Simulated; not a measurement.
# Run report: In$_{8}$P$_{7}$C, single-point calculation

In$_{8}$P$_{7}$C (defect cell, 16 atoms in the cell), computed with DFT, PBE, plane waves, PAW, spin-polarised.

The structure derives from a Materials Project entry. Figures and captions count atoms from 1; the log counts them from 0 in places.

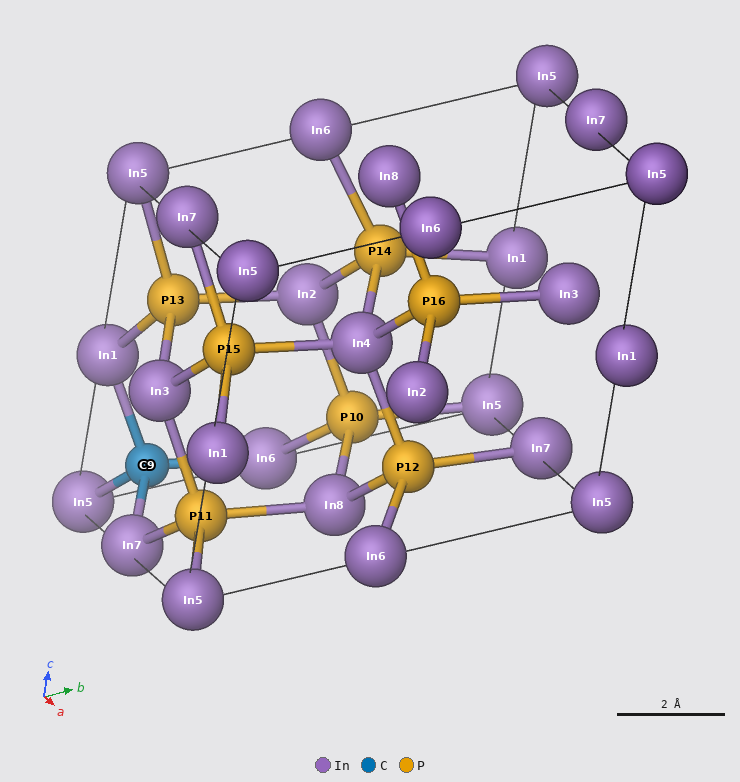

**Figure 1.** The structure as given in the input (ball-and-stick view of the cell of the calculation, seen slightly off an axis; atoms are numbered from 1 in the order of the input). Near neighbours in the crystal (not all of them lie inside the picture): In has 1 C at 2.30 to 2.31 Å and 3 P at 2.67 Å; In has 4 P at 2.59 to 2.62 Å; C has 4 In at 2.30 to 2.31 Å; P has 4 In at 2.59 to 2.67 Å.

## The input
```yaml
crystal:
  lattice:
    - [0.0, 5.9597881066, -5.9597881066]
    - [5.9597881066, 5.9597881066, 0.0]
    - [5.9597881066, 0.0, -5.9597881066]
  atoms:
    - { symbol: In, position: [0.0141089439, 0.0142027258, 0.4594192424], spin: 0.2 }
    - { symbol: In, position: [0.0058753465, 0.4991610303, 0.4981145601] }
    - { symbol: In, position: [0.4993780857, 0.0056449633, 0.4979610746] }
    - { symbol: In, position: [0.4994432508, 0.4992778841, 0.4978450455] }
    - { symbol: In, position: [0.0144796847, 0.0137970165, 1.0132547713], spin: 0.2 }
    - { symbol: In, position: [0.0145645754, 0.4604879094, 1.0131096849], spin: 0.2 }
    - { symbol: In, position: [0.4606627107, 0.0143713546, 1.0127809375], spin: 0.2 }
    - { symbol: In, position: [0.4995613703, 0.4991743536, 1.0045262133] }
    - { symbol: C, position: [0.1259277517, 0.1256897548, 0.1244245256], spin: 0.2 }
    - { symbol: P, position: [0.1232759259, 0.6286078081, 0.1213609511] }
    - { symbol: P, position: [0.6289309257, 0.1229017983, 0.1212166811] }
    - { symbol: P, position: [0.6293105037, 0.6290307748, 0.121098555] }
    - { symbol: P, position: [0.1230145958, 0.1228028501, 0.6274403489] }
    - { symbol: P, position: [0.1231250106, 0.6287523162, 0.6275747054] }
    - { symbol: P, position: [0.6288195215, 0.1230190475, 0.6273961672] }
    - { symbol: P, position: [0.6260673972, 0.6257935554, 0.6242821753] }
  host:
    lattice:
      - [0.0, 2.9798940533, 2.9798940533]
      - [2.9798940533, 0.0, 2.9798940533]
      - [2.9798940533, 2.9798940533, 0.0]
    atoms:
      - { symbol: In, position: [0.0, 0.0, 0.0] }
      - { symbol: P, position: [0.75, 0.75, 0.75] }
  symmetry: { detect: false }
basis:
  ecutwfc: 420
  xc_grid: 2
kpoints:
  mp_grid: { grid: [3, 3, 3], shift: [0.0, 0.0, 0.0] }
hamiltonian:
  xc: pbe
scf:
  occupations: { method: gaussian, width: 0.02 }
output:
  forces: true
  eigenvalues: true
magnetization:
  spin_polarized: true
```

Hardware: 4 threads of Intel Xeon @ 2.10GHz (Emerald Rapids), 189 GiB of memory available, shared host.

Launched with:
```bash
dft run input.yaml --threads 4 --pin off --max-ram 8192MiB --backend cpu --events-out ev --progress --plain --runs-dir out
```

## The program's output
```
Engine: dft, x86_64-unknown-linux-gnu
Pseudopotentials: kind: paw
Pseudopotential: In, paw, valence charge 13, recommended cutoff 420 eV (normal), In.paw
Pseudopotential: C, paw, valence charge 4, recommended cutoff 420 eV (normal), C.paw
Pseudopotential: P, paw, valence charge 5, recommended cutoff 420 eV (normal), P.paw
Functional definition: PBE
  parameter kappa = 0.804
  parameter beta = 0.06672455060314922
  exchange = pbe_x(kappa = kappa, mu = beta*pi^2/3)
  correlation = pbe_c(beta = beta)
Crystal: 16 atoms, lattice volume = 423.372 Å³
Basis set: ecut = 420 eV, 8363 PW (Γ), exchange–correlation on 120×120×120 points (8 copies of the dense FFT grid, shifted against one another)
Bands: 88, of which v1, the nominal top of the filled ones, is band 72 counted from 1 (71 counted from 0)
Symmetry: 1 space group operations
k-points: 14 of 27 (time reversal used)
Non-local potential: In, projectors of the file, l = 0: 2, l = 1: 2, l = 2: 2, l = 3: 2
Non-local potential: C, projectors of the file, l = 0: 2, l = 1: 2, l = 2: 1
Non-local potential: P, projectors of the file, l = 0: 2, l = 1: 2, l = 2: 2
PAW form: soft (Blöchl's): semilocal exchange-correlation on the pseudo side does not see the compensation charge
PAW one-centre angular grid: In, 590 points (default); XC on 64 Gauss nodes
PAW one-centre angular grid: C, 110 points (default); XC on 64 Gauss nodes
PAW one-centre angular grid: P, 110 points (default); XC on 64 Gauss nodes
Initial density: superposition of atomic densities (chi_scale 0.1, normalization cell, long waves kept (reshape's long-wave potential 0.08 eV rms))
Starting moments: Σ|m| = 1 μB on 5 of 16 sites
Initial wavefunctions: pseudopotential atomic-orbital guess
Functional: x = pbe(κ = 0.804, μ = 0.2195149727645171), c = pbe(β = 0.06672455060314922)
SCF iter   1: F=—  HF=-50326.605780 eV  |F-HF|=—  |Δ(HF+E_count)|=         —  Δρ=2.09e-2 (↑2.09e-2 ↓2.01e-2)  dr2=1.20e1  dr2_m=9.35e-2  M=0.382 μB ∫|m|=0.397 μB  β_m=0.30  ethr=3.10e-3  ⟨swp⟩=7.1  Hψ=9843  notcnv=0  defer=21
preconditioner: auto → Resta (q_TF=auto, 2.277 Å⁻¹)  ε∞=4.0  [insulator: Δε(μ)=0.030 eV  Ē_g=12.545 eV  σ=0.020 eV  W_gap=0.56  n_scr=64 (ndim 8)  ℏωp=21.6 eV  f_vac=0.000  D(μ)=17.18/eV (n_scr^D=136)  ε∞_Penn≈4.0]
spin=Collinear: Resta preconditioning applied to the charge; magnetization (m = ρ↑ − ρ↓) channel mixes plain (no charge-response kernel on spin).
SCF iter   2: F=—  HF=-50324.392534 eV  |F-HF|=—  |Δ(HF+E_count)|=    2.21e0  Δρ=1.33e-2 (↑1.33e-2 ↓1.28e-2)  dr2=4.21e0  dr2_m=4.53e-2  M=0.405 μB ∫|m|=0.412 μB  β_m=0.30  ethr=3.10e-3  ⟨swp⟩=2.7  Hψ=3734  notcnv=0  defer=292
SCF iter   3: F=—  HF=-50323.466412 eV  |F-HF|=—  |Δ(HF+E_count)|=   9.26e-1  Δρ=6.76e-3 (↑6.23e-3 ↓6.76e-3)  dr2=5.40e-1  dr2_m=2.45e-2  M=0.386 μB ∫|m|=0.400 μB  β_m=0.30  ethr=2.94e-3  ⟨swp⟩=3.0  Hψ=3242  notcnv=0  defer=292
SCF iter   4: F=—  HF=-50323.446651 eV  |F-HF|=—  |Δ(HF+E_count)|=   1.98e-2  Δρ=4.01e-3 (↑3.41e-3 ↓4.01e-3)  dr2=1.50e-1  dr2_m=1.28e-2  M=0.383 μB ∫|m|=0.398 μB  β_m=0.30  ethr=3.77e-4  ⟨swp⟩=2.6  Hψ=3500  notcnv=0  defer=292
SCF iter   5: F=—  HF=-50323.458841 eV  |F-HF|=—  |Δ(HF+E_count)|=   1.22e-2  Δρ=1.72e-3 (↑1.72e-3 ↓1.34e-3)  dr2=1.03e-2  dr2_m=6.52e-3  M=0.385 μB ∫|m|=0.400 μB  β_m=0.30  ethr=1.05e-4  ⟨swp⟩=3.9  Hψ=4402  notcnv=0  defer=292
SCF iter   6: F=—  HF=-50323.464287 eV  |F-HF|=—  |Δ(HF+E_count)|=   5.45e-3  Δρ=1.16e-3 (↑1.16e-3 ↓9.40e-4)  dr2=3.72e-3  dr2_m=3.37e-3  M=0.388 μB ∫|m|=0.404 μB  β_m=0.30  ethr=7.19e-6  ⟨swp⟩=2.0  Hψ=2751  notcnv=0  defer=292
SCF iter   7: F=—  HF=-50323.468855 eV  |F-HF|=—  |Δ(HF+E_count)|=   4.57e-3  Δρ=7.09e-4 (↑6.87e-4 ↓7.09e-4)  dr2=6.96e-4  dr2_m=1.75e-3  M=0.389 μB ∫|m|=0.406 μB  β_m=0.30  ethr=2.60e-6  ⟨swp⟩=3.0  Hψ=4344  notcnv=0  defer=292
Mixer restart at iter 7: flushing history
spin-set hold released at iteration 7 (site moments contracting): the magnetisation degrees of freedom join the quasi-Newton model from the next iteration; the mixer history was flushed
SCF iter   8: F=—  HF=-50323.469416 eV  |F-HF|=—  |Δ(HF+E_count)|=   5.61e-4  Δρ=5.18e-4 (↑5.01e-4 ↓5.18e-4)  dr2=4.01e-4  dr2_m=9.29e-4  M=0.391 μB ∫|m|=0.408 μB  β_m=0.65  ethr=4.87e-7  ⟨swp⟩=2.0  Hψ=2385  notcnv=0  defer=292
SCF iter   9: F=—  HF=-50323.470436 eV  |F-HF|=—  |Δ(HF+E_count)|=   1.02e-3  Δρ=8.48e-5 (↑8.48e-5 ↓5.04e-5)  dr2=3.96e-5  dr2_m=1.33e-5  M=0.396 μB ∫|m|=0.416 μB  β_m=0.80  ethr=2.80e-7  ⟨swp⟩=2.0  Hψ=3620  notcnv=0  defer=292
SCF iter  10: F=—  HF=-50323.470708 eV  |F-HF|=—  |Δ(HF+E_count)|=   2.72e-4  Δρ=6.02e-5 (↑2.05e-5 ↓6.02e-5)  dr2=5.12e-5  dr2_m=2.73e-6  M=0.396 μB ∫|m|=0.418 μB  β_m=0.80  ethr=2.77e-8  ⟨swp⟩=2.8  Hψ=4003  notcnv=0  defer=292
SCF iter  11: F=—  HF=-50323.470718 eV  |F-HF|=—  |Δ(HF+E_count)|=   9.73e-6  Δρ=1.94e-5 (↑1.94e-5 ↓1.04e-5)  dr2=6.79e-6  dr2_m=2.18e-7  M=0.397 μB ∫|m|=0.419 μB  β_m=0.75  ethr=2.77e-8  ⟨swp⟩=2.0  Hψ=2997  notcnv=0  defer=292
SCF iter  12: F=—  HF=-50323.470719 eV  |F-HF|=—  |Δ(HF+E_count)|=   1.19e-6  Δρ=3.08e-6 (↑3.08e-6 ↓2.81e-6)  dr2=1.87e-7  dr2_m=1.16e-8  M=0.397 μB ∫|m|=0.419 μB  β_m=0.74  ethr=4.75e-9  ⟨swp⟩=2.1  Hψ=2988  notcnv=0  defer=292
SCF iter  13: F=—  HF=-50323.470719 eV  |F-HF|=—  |Δ(HF+E_count)|=   1.32e-7  Δρ=1.27e-6 (↑1.14e-6 ↓1.27e-6)  dr2=1.46e-8  dr2_m=3.60e-9  M=0.397 μB ∫|m|=0.419 μB  β_m=0.87  ethr=6.99e-11  ⟨swp⟩=13.7  Hψ=11771  notcnv=0
SCF iter  14: F=—  HF=-50323.470719 eV  |F-HF|=—  |Δ(HF+E_count)|=   2.67e-8  Δρ=3.80e-7 (↑3.80e-7 ↓3.39e-7)  dr2=2.70e-9  dr2_m=2.42e-10  M=0.397 μB ∫|m|=0.418 μB  β_m=0.84  ethr=1.02e-11  ⟨swp⟩=4.0  Hψ=5655  notcnv=0
SCF iter  15: F=-50323.470719 eV  HF=-50323.470719 eV  |F-HF|=7.28e-11  |Δ(HF+E_count)|=   1.74e-9  Δρ=1.38e-7 (↑1.38e-7 ↓1.09e-7)  dr2=4.24e-10  dr2_m=2.30e-11  M=0.397 μB ∫|m|=0.418 μB  ethr=1.89e-12  ⟨swp⟩=3.0  Hψ=4958  notcnv=0
SCF 1 converged in 15 iterations: F = -50323.470719 eV  dr2 = 4.24e-10
  greatest PAW one-centre occupation: 0.982 electrons in one spin orbital (limit 2), on the In atom at site 0 (counted from 0), in its partial waves of l = 2
```

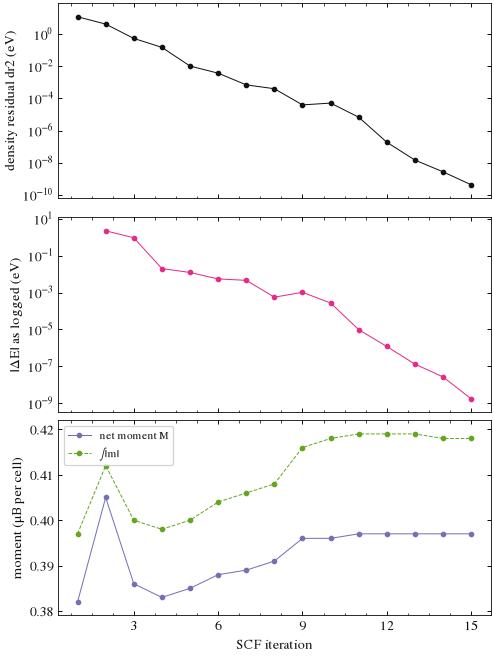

**Figure 2.** Convergence of the self-consistent field: density residual dr2, size of the energy change and magnetic moment against the SCF iteration. The residual falls almost steadily, with no more than small rises. The net moment stays at 0.4 μB per cell.

```
SCF converged after 15 iterations
Magnetization: 0.3966 μB (71.6983 up, 71.3017 down)
Absolute magnetization: 0.4181 μB (∫|ρ↑−ρ↓|, with the PAW one-centre terms)
Spin contamination: 0.0002 ħ² per cell (⟨S²⟩ above its minimum at these occupations)
Per-site moments (μB) at R_I (Å): [(0.0013778273138652492, 0.9509598459066343), (0.0021331844494881197, 1.0685015393070953), (0.002132996005335988, 1.0683485218166644), (0.0020954163153160516, 1.068375010600458), (0.001441653837812802, 0.9495861229234092), (0.0014141021666443274, 0.9504029782821724), (0.0014149357855072564, 0.9502226348100192), (0.002165381957813392, 1.0681978068946427), (0.03800086578032975, 0.9495861229234092), (0.030797539062284596, 1.0684867421261899), (0.0309708237267691, 1.0684609766589468), (0.030785584832696042, 1.0681978068946427), (0.031247873315131767, 1.0686730334939885), (0.03101083160981549, 1.0685015393070953), (0.03089736681246699, 1.0683485218166644), (0.028572024760689724, 1.0775166489041743)]
Free energy (F): -50323.470719 eV
Harris-Foulkes:  -50323.470719 eV  (|F-HF|=7.28e-11)
Internal energy: -50323.467573 eV  (E = F + TS)
E sigma→0 (E₀):  -50323.469146 eV
Entropy (-TS):   -0.003146 eV (-0.197 meV/atom)
Fermi energy:    5.889072 eV
--- Per-component energies (eV) ---
  E_band       = -524.549650
  E_kinetic    = 2498.852561
  E_local      = -11597.819727  (includes V_loc(G=0)·N_el)
  E_nonlocal   = 3201.898728
  E_hartree    = 4564.560513
  E_xc         = -2187.687236
  E_vxc        = -1262.095748  (∫ρ·V_xc dr)
  E_paw        = -37328.926589  (= ΣΔE_a)
  E_vpaw       = -2494.506606  (= ΣTr[D̂ρ^β])
  E_aug_tail   = 0.000230  (compensation charges beyond the density's cutoff)
  E_ewald      = -9474.346054
  E_smearing   = -0.003146  (= −TS)
  E_closure    = 0.000000  (closes the sum)
  Σ components = -50323.470719   (vs F -50323.470719, Δ=0.00e0)
--- Forces (eV/Å), atoms counted from 1 ---
  atom   1  In    -0.01298801     0.01969033     0.00386585
  atom   2  In    -0.00427648     0.00087634     0.00281756
  atom   3  In    -0.00729557    -0.00066152     0.00744024
  atom   4  In    -0.00352272     0.00586738     0.00867590
  atom   5  In     0.01098511     0.01594751     0.00331925
  atom   6  In    -0.01890205    -0.01673075    -0.00855065
  atom   7  In     0.01539407    -0.01593174     0.00727143
  atom   8  In    -0.00866875     0.00522007     0.00568810
  atom   9  C      0.00606865     0.00264181    -0.00422292
  atom  10  P      0.01036957    -0.00433075    -0.00984897
  atom  11  P      0.00629417    -0.00172931    -0.01310014
  atom  12  P      0.00771171    -0.01337934    -0.00478783
  atom  13  P     -0.00058214    -0.00264160     0.00033863
  atom  14  P     -0.00341326     0.00137876     0.00719569
  atom  15  P     -0.00665845     0.00106798     0.00143217
  atom  16  P      0.00948389     0.00271480    -0.00753424
  max |Σ_I F_I| component: 2.74e-7 eV/Å
--- Band table (eV; the first three rows and the last of 28) ---
  k-point 0 ↑: bands = ["-8.1393", "-8.1093", "-8.1089", "-8.0820", "-8.0515", "-8.0510", "-8.0509", "-7.9708", "-7.9706", "-7.9704", "-7.9462", "-7.9461", "-7.9459", "-7.9332", "-7.9332", "-7.9251", "-7.9247", "-7.9245", "-7.8906", "-7.8905", "-7.8904", "-7.8902", "-7.8902", "-7.8901", "-7.8635", "-7.8634", "-7.8633", "-7.8489", "-7.8489", "-7.8328", "-7.8327", "-7.8325", "-7.8325", "-7.8323", "-7.8075", "-7.8073", "-7.8071", "-7.7921", "-7.7917", "-7.7914", "-4.9389", "-3.4515", "-3.4483", "-3.4470", "-3.3697", "-2.8945", "-2.8925", "-2.7987", "0.6975", "0.7012", "0.7043", "0.7601", "0.7606", "0.7647", "1.0100", "4.0278", "4.0295", "4.0305", "4.1312", "4.1323", "4.1338", "5.2255", "5.2302", "5.2322", "5.2688", "5.2727", "5.2776", "5.4268", "5.4285", "6.1283", "6.1311", "6.1359", "6.1676", "7.3119", "7.5725", "7.5747", "7.5757", "7.8125", "7.8190", "8.3552", "8.4377", "8.4382", "8.4384", "10.4109", "10.4148", "10.4151", "10.8260", "10.8264"]
  k-point 1 ↑: bands = ["-8.1300", "-8.0892", "-8.0887", "-8.0781", "-8.0567", "-8.0561", "-8.0350", "-7.9904", "-7.9635", "-7.9633", "-7.9461", "-7.9460", "-7.9324", "-7.9323", "-7.9319", "-7.9245", "-7.9219", "-7.9216", "-7.9034", "-7.9013", "-7.9012", "-7.8865", "-7.8837", "-7.8835", "-7.8702", "-7.8653", "-7.8650", "-7.8529", "-7.8527", "-7.8407", "-7.8402", "-7.8340", "-7.8310", "-7.8309", "-7.8161", "-7.8111", "-7.8108", "-7.8007", "-7.8000", "-7.7920", "-4.6615", "-3.9430", "-3.3456", "-3.3431", "-3.2880", "-3.0729", "-3.0706", "-2.9761", "0.9305", "0.9344", "1.0460", "1.0486", "1.0564", "1.1299", "1.8389", "3.6125", "3.6136", "3.6888", "3.9813", "4.1778", "4.1799", "4.2138", "4.2722", "4.3606", "4.3614", "4.8637", "4.9560", "4.9570", "5.4737", "5.4762", "5.8796", "5.8822", "7.3465", "7.7640", "8.3235", "8.3276", "8.4816", "8.6182", "8.6242", "8.6255", "9.4394", "9.4418", "9.5397", "10.4487", "10.4516", "10.5041", "10.7219", "10.7761"]
  k-point 2 ↑: bands = ["-8.1300", "-8.0892", "-8.0886", "-8.0780", "-8.0564", "-8.0561", "-8.0350", "-7.9905", "-7.9636", "-7.9634", "-7.9460", "-7.9459", "-7.9324", "-7.9322", "-7.9316", "-7.9244", "-7.9221", "-7.9219", "-7.9031", "-7.9015", "-7.9013", "-7.8866", "-7.8837", "-7.8835", "-7.8703", "-7.8653", "-7.8649", "-7.8528", "-7.8526", "-7.8408", "-7.8403", "-7.8341", "-7.8310", "-7.8309", "-7.8163", "-7.8111", "-7.8110", "-7.8006", "-7.8002", "-7.7918", "-4.6614", "-3.9419", "-3.3460", "-3.3439", "-3.2887", "-3.0728", "-3.0710", "-2.9763", "0.9328", "0.9369", "1.0475", "1.0511", "1.0572", "1.1313", "1.8341", "3.6088", "3.6106", "3.6857", "3.9775", "4.1734", "4.1757", "4.2089", "4.2741", "4.3617", "4.3637", "4.8672", "4.9588", "4.9603", "5.4720", "5.4793", "5.8794", "5.8858", "7.3497", "7.7643", "8.3249", "8.3312", "8.4822", "8.6200", "8.6224", "8.6249", "9.4385", "9.4400", "9.5371", "10.4539", "10.4555", "10.5064", "10.7250", "10.7728"]
  k-point 13 ↓: bands = ["-8.1184", "-8.0721", "-8.0647", "-8.0614", "-8.0565", "-8.0458", "-8.0329", "-8.0160", "-7.9526", "-7.9508", "-7.9408", "-7.9372", "-7.9358", "-7.9309", "-7.9290", "-7.9287", "-7.9264", "-7.9223", "-7.9081", "-7.9020", "-7.9012", "-7.8832", "-7.8807", "-7.8797", "-7.8677", "-7.8633", "-7.8599", "-7.8572", "-7.8529", "-7.8485", "-7.8438", "-7.8389", "-7.8324", "-7.8282", "-7.8166", "-7.8132", "-7.8119", "-7.8053", "-7.8032", "-7.7976", "-4.2074", "-3.9637", "-3.9326", "-3.3822", "-3.3253", "-2.9727", "-2.9715", "-2.8925", "0.9533", "0.9828", "1.0458", "1.4971", "1.5444", "2.2888", "2.4362", "2.8536", "3.1179", "3.3591", "3.3867", "3.6653", "3.8417", "4.2752", "4.3849", "4.6141", "4.6159", "4.6779", "4.7602", "4.8234", "4.9094", "4.9879", "5.0970", "5.8052", "8.3080", "8.7338", "8.7416", "8.7761", "9.3726", "9.5071", "9.5226", "9.5782", "9.6902", "9.7565", "9.8757", "9.9670", "10.3809", "10.4049", "10.5520", "11.0418"]
```

## Summary

```tsv
quantity	value
outcome	converged
electrons treated	143
free energy	−50323.4707 eV
Fermi energy	5.889 eV
gap on the k-point mesh	none (metallic)
net moment of the cell	0.40 μB
integrated absolute moment	0.42 μB
largest force (length of the vector)	0.027 eV/Å
wall time	1.8 min (CPU time 3.7 min)
peak memory	1.5 GiB
```

Settings chosen away from the usual ones: crystal.symmetry set to {"detect": false}.
